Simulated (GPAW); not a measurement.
# Band structure of SrHfN₂

SrHfN₂, trigonal, space group R3̄m (No. 166), with a = 3.357 Å and c = 17.766 Å. The bands below were taken from an LDA calculation by GPAW (a plane-wave cutoff of 600 eV). Dots are the computed points. Zero is the top of the valence band.

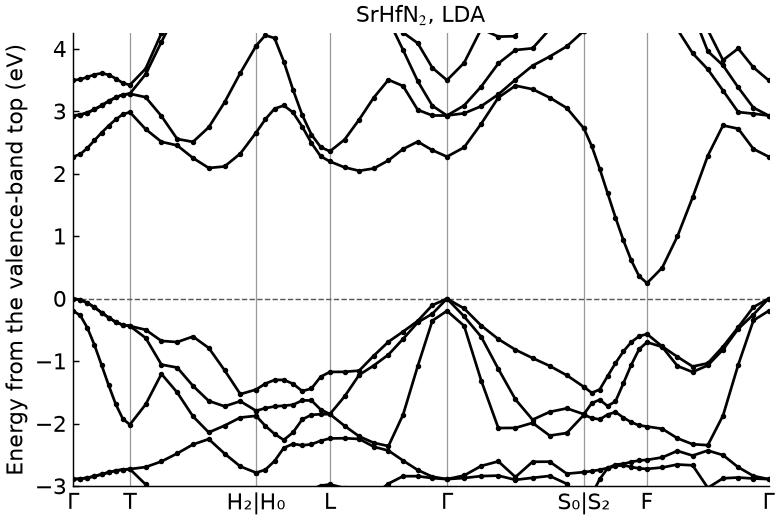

Along this path the valence-band top lies at Γ and the conduction-band bottom at F. The gap between them is 0.25 eV and indirect; the smallest vertical gap is 0.82 eV, at F. The run leaves out spin–orbit coupling, which for Hf splits and shifts bands noticeably. The structure is taken as given: this run doesn't tell whether it is the form that the compound takes at room conditions.

| point | highest filled (eV) | lowest empty (eV) | difference (eV) |
| --- | --- | --- | --- |
| Γ | 0.00 | 2.27 | 2.27 |
| T | −0.44 | 2.99 | 3.42 |
| H₂ | −1.46 | 2.66 | 4.11 |
| H₀ | −1.46 | 2.66 | 4.11 |
| L | −1.17 | 2.20 | 3.37 |
| S₀ | −1.41 | 2.73 | 4.14 |
| S₂ | −1.41 | 2.73 | 4.14 |
| F | −0.57 | 0.25 | 0.82 |

Measured cost of this study's runs, whether or not they are used above (GPAW, LDA, SrHfN2, 4 atoms, cutoff 600 eV), all on 4 MPI ranks of Arm Neoverse V2, shared host:

| run | k-mesh | wall time |
| --- | --- | --- |
| SCF | 8×8×8 | 37 s |
| bands | – | 32 s |

Each time is that of one step. Some steps read the files of earlier runs, which need not all be listed here.
